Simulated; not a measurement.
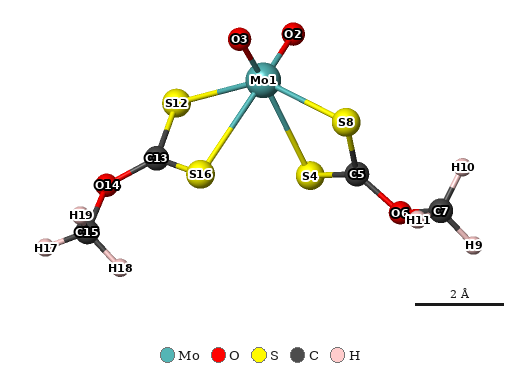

Fig. 1: The input geometry (ball-and-stick view, seen at a tilt; atoms are numbered from 1 in the order of the input). Sticks mark near contacts. Bond lengths as drawn: C–H 1.10 to 1.11 Å, C–O 1.33 to 1.44 Å, C–S 1.69 to 1.74 Å, Mo–O 1.70 to 1.71 Å and Mo–S 2.47 to 2.78 Å.

# C$_{4}$H$_{6}$MoO$_{4}$S$_{4}$ (charge +1): geometry relaxation

- system: C$_{4}$H$_{6}$MoO$_{4}$S$_{4}$ (cis-MoO2(S2COMe)2), charge +1, multiplicity 2
- method: UKS PBE-D4/def2-SVP

The geometry: PBE-D4/def2-SVP start. Figures and captions count atoms from 1; the log counts them from 0 in places.

### Output
```
Functional definition: PBE
  name "PBE"
  cite "Perdew, Burke & Ernzerhof, Phys. Rev. Lett. 77, 3865 (1996) doi:10.1103/PhysRevLett.77.3865"
  parent pbe
  parameter kappa = 0.804
  parameter beta = 0.06672455060314922
  exchange = pbe_x(kappa = kappa, mu = beta*pi^2/3)
  correlation = pbe_c(beta = beta)
these checks for a lower state are left out or cut short: stability, starts, cluster_reference, orbital_swaps, neighbouring_geometries, increment
2675 factors; their error is unknown
mean field evaluation 1: about -57541.7585 eV, gradient 8.6e1 eV
mean field evaluation 2: about -57122.7423 eV, gradient 2.6e2 eV
mean field evaluation 4: about -57560.6869 eV, gradient 5.2e1 eV
mean field evaluation 8: about -57571.7657 eV, gradient 1.9e1 eV
mean field evaluation 16: about -57573.8129 eV, gradient 2.9e-1 eV
mean field evaluation 32: about -57573.6729 eV, gradient 6.3e-4 eV
mean field -57573.67288271 eV, -2115.7934536026 hartree, gradient 7.7e-6 eV, S^2 0.755169; 0 other end points of the search recorded, 0 dependent functions left out
the calculation of the forces begins
reference -57573.67296209 eV, -2115.7934565195 hartree; 70, 69 occupied and 175, 176 virtual orbitals, 2675 factors
relax step   1: F+E_penalty+E_count = -57574.57458625 eV  Δ(F+E_penalty+E_count) = +0.000e0 eV  max|allowed force component| = 1.672e0 eV/Å  Δτ_max = 0.0000 Å  (42 SCF iters, accepted)
these checks for a lower state are left out or cut short: stability, starts, cluster_reference, orbital_swaps, neighbouring_geometries, increment
2675 factors; their error is unknown
mean field -57573.92372118 eV, -2115.8026717461 hartree, gradient 2.3e-6 eV, S^2 0.753354; 0 other end points of the search recorded, 0 dependent functions left out
[... from here on the field's lines of each further geometry are left out, up to the last ...]
relax step   2: F+E_penalty+E_count = -57574.82763626 eV  Δ(F+E_penalty+E_count) = -2.531e-1 eV  max|allowed force component| = 1.358e0 eV/Å  Δτ_max = 0.1949 Å  (44 SCF iters, accepted)
relax step   3: F+E_penalty+E_count = -57574.89254875 eV  Δ(F+E_penalty+E_count) = -6.491e-2 eV  max|allowed force component| = 6.214e-1 eV/Å  Δτ_max = 0.1949 Å  (33 SCF iters, accepted)
relax step   4: F+E_penalty+E_count = -57574.88517302 eV  Δ(F+E_penalty+E_count) = +7.376e-3 eV  max|allowed force component| = 9.872e-1 eV/Å  Δτ_max = 0.1948 Å  (32 SCF iters, rejected (line search))
relax step   5: F+E_penalty+E_count = -57574.96913387 eV  Δ(F+E_penalty+E_count) = -7.659e-2 eV  max|allowed force component| = 7.006e-1 eV/Å  Δτ_max = 0.0958 Å  (29 SCF iters, accepted)
relax step   6: F+E_penalty+E_count = -57574.99279888 eV  Δ(F+E_penalty+E_count) = -2.367e-2 eV  max|allowed force component| = 2.852e-1 eV/Å  Δτ_max = 0.1000 Å  (26 SCF iters, accepted)
relax step   7: F+E_penalty+E_count = -57574.98717746 eV  Δ(F+E_penalty+E_count) = +5.621e-3 eV  max|allowed force component| = 2.978e-1 eV/Å  Δτ_max = 0.1086 Å  (26 SCF iters, rejected (line search))
relax step   8: F+E_penalty+E_count = -57574.99775824 eV  Δ(F+E_penalty+E_count) = -4.959e-3 eV  max|allowed force component| = 5.348e-2 eV/Å  Δτ_max = 0.0530 Å  (25 SCF iters, accepted)
relax step   9: F+E_penalty+E_count = -57574.99918488 eV  Δ(F+E_penalty+E_count) = -1.427e-3 eV  max|allowed force component| = 3.994e-2 eV/Å  Δτ_max = 0.0450 Å  (27 SCF iters, accepted)
relax step  10: F+E_penalty+E_count = -57574.99994250 eV  Δ(F+E_penalty+E_count) = -7.576e-4 eV  max|allowed force component| = 7.810e-2 eV/Å  Δτ_max = 0.0675 Å  (25 SCF iters, accepted)
the calculation of the forces begins
reference -57574.09350310 eV, -2115.8089111166 hartree; 70, 69 occupied and 175, 176 virtual orbitals, 2675 factors
relax step  11: F+E_penalty+E_count = -57575.00018650 eV  Δ(F+E_penalty+E_count) = -2.440e-4 eV  max|allowed force component| = 6.393e-2 eV/Å  Δτ_max = 0.0368 Å  (25 SCF iters, accepted)
these checks for a lower state are left out or cut short: stability, starts, cluster_reference, orbital_swaps, neighbouring_geometries, increment
2675 factors; their error is unknown
mean field evaluation 128: about -57574.0938 eV, gradient 1.0e-4 eV
mean field -57574.09380532 eV, -2115.8089222231 hartree, gradient 1.6e-6 eV, S^2 0.752540; 0 other end points of the search recorded, 0 dependent functions left out
the calculation of the forces begins
reference -57574.09388464 eV, -2115.8089251382 hartree; 70, 69 occupied and 175, 176 virtual orbitals, 2675 factors
relax step  12: F+E_penalty+E_count = -57575.00086601 eV  Δ(F+E_penalty+E_count) = -6.795e-4 eV  max|allowed force component| = 2.756e-2 eV/Å  Δτ_max = 0.0149 Å  (26 SCF iters, accepted)
```

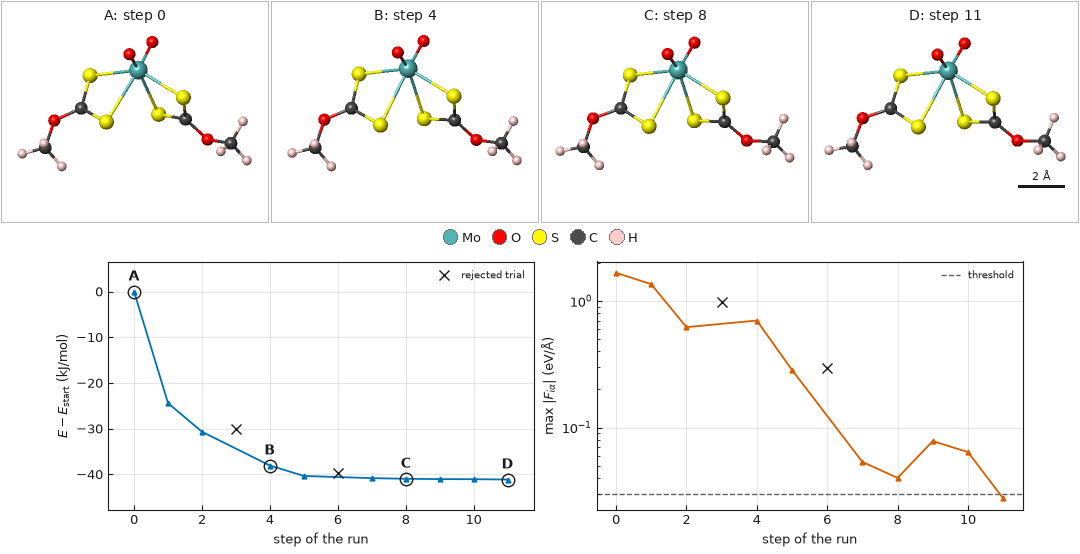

Fig. 2: Frames of the relaxation (ball-and-stick view, seen at a tilt) above the curves, on which the letters mark them (the first geometry is step 0 here and step 1 in the log).

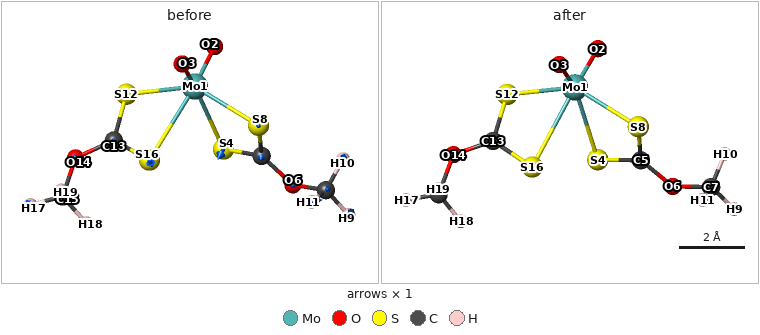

Fig. 3: Before (left) and after (right) the relaxation, at one scale (ball-and-stick view, seen at a tilt). The blue arrows give the displacements, at true length. The energy falls by 41.1 kJ/mol in 11 geometry steps. The largest force component goes from 1.7 to 0.028 eV/Å. The line search rejected the trial steps at points 3, 6 (counted from 0) and went back. S4 moves most after the best rigid fit: 0.45 Å. By element the largest moves are S 0.45 Å, H 0.34 Å, C 0.23 Å, O 0.14 Å, Mo 0.04 Å. Among the contacts that change: Mo1–S16 2.776 → 2.828 Å, S4–C5 1.686 → 1.736 Å, C13–S16 1.686 → 1.734 Å, Mo1–S4 2.727 → 2.766 Å. Among the angles that change: S4–Mo1–S16 76.2° → 60.5°, O2–Mo1–S4 91.4° → 99.2°, O3–Mo1–S16 88.3° → 94.8°. (Atoms are counted from 1 in the order of the input.)

```
Total energy: -57575.00094533 eV, -2115.8422590036 hartree
Atom 0 at     0.615438    -0.272737     1.975554 Å, force     0.015897     0.007171    -0.027229 eV/Å
Atom 1 at    -0.168831    -0.465064     3.457721 Å, force    -0.013983    -0.003935     0.013898 eV/Å
Atom 2 at     2.242907     0.076264     2.272565 Å, force     0.000009    -0.003936     0.002504 eV/Å
Atom 3 at    -1.593831    -0.198630     0.312559 Å, force     0.015682    -0.007372     0.011308 eV/Å
Atom 4 at    -1.398582     1.512109     0.537351 Å, force    -0.022965     0.017603    -0.025097 eV/Å
Atom 5 at    -2.357705     2.282051     0.118579 Å, force     0.010774     0.008179     0.016915 eV/Å
Atom 6 at    -2.304320     3.720240     0.337964 Å, force    -0.000495    -0.009273    -0.002181 eV/Å
Atom 7 at     0.042334     2.071469     1.284685 Å, force     0.004796    -0.003219     0.009650 eV/Å
Atom 8 at    -3.279584     4.103713    -0.005826 Å, force     0.006555    -0.005109    -0.000038 eV/Å
Atom 9 at    -2.152427     3.925682     1.416788 Å, force     0.001885    -0.002125    -0.009387 eV/Å
Atom 10 at    -1.477486     4.149671    -0.262268 Å, force    -0.007129    -0.002241     0.007464 eV/Å
Atom 11 at     0.583431    -2.669972     1.326050 Å, force    -0.007145     0.000941     0.006393 eV/Å
Atom 12 at     1.063066    -2.281575    -0.281331 Å, force     0.020760     0.003932    -0.027563 eV/Å
Atom 13 at     1.477262    -3.257995    -1.032213 Å, force    -0.013351     0.010636     0.012312 eV/Å
Atom 14 at     1.866044    -3.042157    -2.416782 Å, force     0.000126    -0.000227    -0.001423 eV/Å
Atom 15 at     0.956596    -0.632574    -0.808535 Å, force    -0.014831    -0.008060     0.006879 eV/Å
Atom 16 at     2.024870    -4.051714    -2.831477 Å, force     0.000447     0.001626     0.002014 eV/Å
Atom 17 at     1.055678    -2.512729    -2.955777 Å, force     0.003036    -0.002265     0.000926 eV/Å
Atom 18 at     2.805151    -2.456041    -2.445589 Å, force    -0.000065    -0.002326     0.002654 eV/Å
Dipole moment:    -0.389947     0.413753    -1.402199 e Å
Checks for a lower state left out: stability, starts, cluster_reference, orbital_swaps, neighbouring_geometries, increment
```

### Trajectory as extended XYZ (Å, eV, eV/Å), 6 of the 12 frames kept, from step=1 to step=12
```
19
Properties=species:S:1:pos:R:3:forces:R:3 step=1 energy=-57574.57459
Mo    0.6069   -0.2956    2.0037    0.4630   0.1155   0.6142
O    -0.1516   -0.6010    3.4956    0.0837   0.1427  -0.3407
O     2.2217    0.1539    2.3159   -0.3455  -0.2036  -0.0948
S    -1.7953   -0.2626    0.7143   -0.0559  -0.7358  -0.2123
C    -1.5223    1.4008    0.6977   -0.3108   1.6439  -0.2662
O    -2.4399    2.2083    0.1833    0.6137  -0.9202   0.3932
C    -2.2194    3.6275    0.1925   -0.0588   0.4125  -0.0449
S    -0.0257    2.0167    1.3401   -0.2732  -0.0898   0.0055
H    -3.1297    4.0752   -0.2432    0.0161  -0.0202  -0.0034
H    -2.0699    3.9907    1.2300   -0.0297  -0.0546   0.0264
H    -1.3323    3.8884   -0.4202    0.0203  -0.0496  -0.0462
S     0.6299   -2.6665    1.3212    0.1313  -0.0197  -0.0899
C     1.1402   -2.2047   -0.2753    0.0631  -1.6720  -0.2678
O     1.3700   -3.2192   -1.0983   -0.2441   0.8542   0.7795
C     1.7807   -2.9308   -2.4440    0.1600   0.0088  -0.4838
S     1.2877   -0.5734   -0.6734   -0.2151   0.6899  -0.0302
H     1.9064   -3.9121   -2.9341   -0.0036   0.0288   0.0145
H     1.0070   -2.3287   -2.9631   -0.0316  -0.0659   0.0171
H     2.7356   -2.3669   -2.4425    0.0171  -0.0652   0.0298
19
Properties=species:S:1:pos:R:3:forces:R:3 step=3 energy=-57574.89255
Mo    0.6826   -0.2974    2.0682   -0.1075  -0.0840   0.4999
O    -0.1811   -0.4625    3.5245    0.4883  -0.0512  -0.4855
O     2.3208    0.0069    2.4047   -0.5638   0.0342  -0.0383
S    -1.6020   -0.2742    0.4211   -0.1807   0.0486   0.2453
C    -1.4775    1.4368    0.6768    0.5498   0.2563  -0.2856
O    -2.3932    2.2069    0.1585    0.1135  -0.3046   0.1254
C    -2.2368    3.6445    0.1942   -0.0192   0.2352   0.1119
S    -0.0415    2.0442    1.4449   -0.2826  -0.3134  -0.1804
H    -3.1576    4.0591   -0.2505   -0.0034  -0.0328   0.0190
H    -2.1180    3.9836    1.2447   -0.0168   0.0091  -0.0483
H    -1.3484    3.9330   -0.4070   -0.0449  -0.0451   0.0412
S     0.7398   -2.7173    1.3747    0.0377   0.4993  -0.4401
C     1.0912   -2.2398   -0.2636   -0.3186  -0.6214   0.4273
O     1.3990   -3.2098   -1.0848    0.1135   0.5310   0.2093
C     1.7842   -2.9261   -2.4531   -0.0171   0.0388  -0.2279
S     0.8984   -0.5677   -0.6921    0.2770  -0.1390  -0.0830
H     1.9326   -3.9106   -2.9273   -0.0045  -0.0176   0.0230
H     0.9789   -2.3640   -2.9691    0.0062  -0.0178   0.0456
H     2.7285   -2.3456   -2.4646   -0.0268  -0.0257   0.0413
19
Properties=species:S:1:pos:R:3:forces:R:3 step=5 energy=-57574.96913
Mo    0.6460   -0.3019    2.0639    0.1403  -0.0159   0.7006
O    -0.1485   -0.5487    3.5505    0.3765   0.1048  -0.6337
O     2.2760    0.0811    2.3665   -0.5506  -0.1023  -0.0800
S    -1.6126   -0.2789    0.4490   -0.0048   0.0358   0.0367
C    -1.4361    1.4384    0.6319    0.1504   0.1803   0.0145
O    -2.3676    2.2041    0.1447    0.0468  -0.1278  -0.0217
C    -2.2348    3.6482    0.2041    0.0006   0.1273   0.0323
S    -0.0125    2.0334    1.4021   -0.1015  -0.1380  -0.0740
H    -3.1639    4.0520   -0.2330    0.0008  -0.0360   0.0141
H    -2.1190    3.9749    1.2581   -0.0096  -0.0263  -0.0169
H    -1.3530    3.9569   -0.3953   -0.0387  -0.0184   0.0324
S     0.6958   -2.6939    1.3639   -0.0103   0.1424  -0.1147
C     1.0727   -2.2432   -0.2601   -0.1251  -0.2823   0.2379
O     1.4076   -3.2047   -1.0698    0.1125   0.2078  -0.0307
C     1.7854   -2.9244   -2.4448   -0.0075  -0.0024  -0.1231
S     0.9260   -0.5739   -0.7022    0.0406  -0.0118  -0.0699
H     1.9439   -3.9111   -2.9117   -0.0041  -0.0064   0.0267
H     0.9716   -2.3744   -2.9593    0.0009  -0.0116   0.0439
H     2.7228   -2.3337   -2.4583   -0.0173  -0.0193   0.0256
19
Properties=species:S:1:pos:R:3:forces:R:3 step=8 energy=-57574.99776
Mo    0.6230   -0.2919    2.0215    0.0032  -0.0365   0.0374
O    -0.1587   -0.5035    3.5040    0.0166   0.0067  -0.0382
O     2.2477    0.0709    2.3188   -0.0072   0.0072  -0.0022
S    -1.6062   -0.2364    0.3925   -0.0104  -0.0011  -0.0270
C    -1.4042    1.4799    0.5716    0.0095  -0.0262   0.0264
O    -2.3491    2.2448    0.1156    0.0028   0.0180  -0.0133
C    -2.2696    3.6895    0.2711    0.0035  -0.0044   0.0040
S     0.0293    2.0471    1.3274    0.0052   0.0175  -0.0011
H    -3.2263    4.0779   -0.1164    0.0023  -0.0027   0.0120
H    -2.1390    3.9389    1.3433   -0.0094   0.0110  -0.0067
H    -1.4175    4.0730   -0.3252   -0.0103  -0.0019   0.0092
S     0.6283   -2.6893    1.3497   -0.0011  -0.0015  -0.0014
C     1.0696   -2.2757   -0.2618   -0.0068   0.0535  -0.0052
O     1.4760   -3.2301   -1.0430   -0.0022  -0.0130   0.0084
C     1.8265   -2.9777   -2.4327   -0.0013  -0.0059   0.0228
S     0.9297   -0.6166   -0.7539    0.0015  -0.0119  -0.0232
H     1.9968   -3.9751   -2.8713   -0.0019  -0.0002  -0.0006
H     0.9915   -2.4551   -2.9397    0.0057  -0.0060  -0.0022
H     2.7519   -2.3707   -2.4714    0.0001  -0.0026   0.0010
19
Properties=species:S:1:pos:R:3:forces:R:3 step=10 energy=-57574.99994
Mo    0.6203   -0.2736    1.9850   -0.0263  -0.0008  -0.0781
O    -0.1799   -0.4636    3.4578   -0.0179  -0.0067   0.0566
O     2.2445    0.0742    2.2980    0.0338   0.0053   0.0007
S    -1.5900   -0.2101    0.3208    0.0069   0.0193  -0.0071
C    -1.3899    1.5025    0.5313   -0.0637   0.0197   0.0387
O    -2.3511    2.2705    0.1126    0.0255  -0.0022  -0.0003
C    -2.2957    3.7091    0.3278   -0.0069  -0.0097  -0.0083
S     0.0455    2.0679    1.2853    0.0149  -0.0201  -0.0121
H    -3.2713    4.0938   -0.0147    0.0175  -0.0106  -0.0006
H    -2.1407    3.9171    1.4056    0.0015   0.0001  -0.0073
H    -1.4686    4.1335   -0.2755   -0.0105   0.0114   0.0074
S     0.5924   -2.6702    1.3321   -0.0089   0.0070  -0.0013
C     1.0596   -2.2768   -0.2777    0.0534   0.0017   0.0030
O     1.4789   -3.2491   -1.0308   -0.0308   0.0000   0.0032
C     1.8551   -3.0273   -2.4174    0.0051  -0.0012  -0.0112
S     0.9469   -0.6276   -0.8036   -0.0021  -0.0045   0.0191
H     2.0200   -4.0343   -2.8356    0.0042  -0.0014   0.0013
H     1.0360   -2.5044   -2.9491   -0.0005  -0.0020  -0.0032
H     2.7879   -2.4316   -2.4519    0.0048  -0.0053  -0.0005
19
Properties=species:S:1:pos:R:3:forces:R:3 step=12 energy=-57575.00087
Mo    0.6154   -0.2727    1.9756    0.0159   0.0072  -0.0272
O    -0.1688   -0.4651    3.4577   -0.0140  -0.0039   0.0139
O     2.2429    0.0763    2.2726    0.0000  -0.0039   0.0025
S    -1.5938   -0.1986    0.3126    0.0157  -0.0074   0.0113
C    -1.3986    1.5121    0.5374   -0.0230   0.0176  -0.0251
O    -2.3577    2.2821    0.1186    0.0108   0.0082   0.0169
C    -2.3043    3.7202    0.3380   -0.0005  -0.0093  -0.0022
S     0.0423    2.0715    1.2847    0.0048  -0.0032   0.0097
H    -3.2796    4.1037   -0.0058    0.0066  -0.0051   0.0000
H    -2.1524    3.9257    1.4168    0.0019  -0.0021  -0.0094
H    -1.4775    4.1497   -0.2623   -0.0071  -0.0022   0.0075
S     0.5834   -2.6700    1.3260   -0.0071   0.0009   0.0064
C     1.0631   -2.2816   -0.2813    0.0208   0.0039  -0.0276
O     1.4773   -3.2580   -1.0322   -0.0134   0.0106   0.0123
C     1.8660   -3.0422   -2.4168    0.0001  -0.0002  -0.0014
S     0.9566   -0.6326   -0.8085   -0.0148  -0.0081   0.0069
H     2.0249   -4.0517   -2.8315    0.0004   0.0016   0.0020
H     1.0557   -2.5127   -2.9558    0.0030  -0.0023   0.0009
H     2.8052   -2.4560   -2.4456   -0.0001  -0.0023   0.0027
```

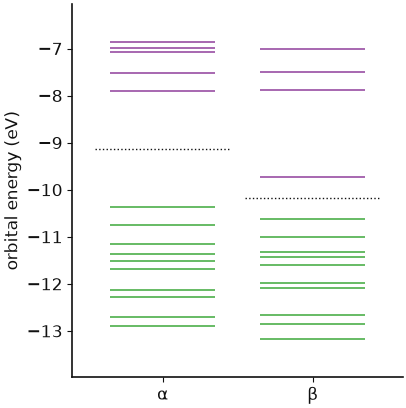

Fig. 4: Orbital energies near the frontier for α and β spins; the dotted line parts filled from empty levels, and levels within 0.02 eV of each other stand side by side. α: highest filled −10.37 eV, lowest empty −7.90 eV, 2.47 eV apart; β: highest filled −10.62 eV, lowest empty −9.73 eV, 0.89 eV apart.

The run was set up as follows.

### The input
```yaml
crystal:
  periodic: [false, false, false]
  atoms:
    - {symbol: Mo, position_ang: [0.606927, -0.295593, 2.003671]}
    - {symbol: O, position_ang: [-0.151557, -0.600961, 3.495583]}
    - {symbol: O, position_ang: [2.221688, 0.153943, 2.315922]}
    - {symbol: S, position_ang: [-1.795275, -0.262626, 0.714256]}
    - {symbol: C, position_ang: [-1.522312, 1.400794, 0.697674]}
    - {symbol: O, position_ang: [-2.439910, 2.208316, 0.183275]}
    - {symbol: C, position_ang: [-2.219426, 3.627503, 0.192485]}
    - {symbol: S, position_ang: [-0.025706, 2.016675, 1.340076]}
    - {symbol: H, position_ang: [-3.129673, 4.075214, -0.243250]}
    - {symbol: H, position_ang: [-2.069939, 3.990684, 1.229965]}
    - {symbol: H, position_ang: [-1.332292, 3.888413, -0.420164]}
    - {symbol: S, position_ang: [0.629908, -2.666468, 1.321223]}
    - {symbol: C, position_ang: [1.140196, -2.204729, -0.275334]}
    - {symbol: O, position_ang: [1.369954, -3.219203, -1.098290]}
    - {symbol: C, position_ang: [1.780662, -2.930772, -2.443956]}
    - {symbol: S, position_ang: [1.287731, -0.573433, -0.673448]}
    - {symbol: H, position_ang: [1.906394, -3.912090, -2.934058]}
    - {symbol: H, position_ang: [1.007036, -2.328730, -2.963125]}
    - {symbol: H, position_ang: [2.735605, -2.366927, -2.442485]}
basis:
  gaussian: {orbitals: def2-SVP}
total_charge: 1
magnetization: {spin_polarized: true, initial_magnetization: 1}
hamiltonian: {xc: pbe, dispersion: d4}
scf: {lower_state_search: "off"}
output: {orbitals: {seedname: orbitals}}
relax: {f_tol: 0.03, max_steps: 70}
```

Launch command:
```bash
dft run in.yaml --threads 2 --pin off --events-out ev --progress --plain --max-ram 32768MiB --backend cuda --devices 0, --max-vram 18GiB
```

### Key numbers

| quantity | value |
| --- | --- |
| outcome | converged |
| total energy | −57575.0009 eV |
| mean-field energy | −57574.0939 eV |
| dispersion energy | −0.9071 eV |
| ⟨S²⟩ | 0.753 |
| HOMO (either spin) | −10.37 eV |
| LUMO (either spin) | −9.73 eV |
| largest force (length of the vector) at the end | 0.038 eV/Å |
| hardware | 2 CPU threads and a GPU, shared host |
| wall time | 40 s (CPU time 51 s) |
| peak memory | 0.92 GiB |

Hardware: one NVIDIA H100 GPU, with 2 threads of AMD EPYC 7R13. The machine and GPU were shared, and the program was a development build.
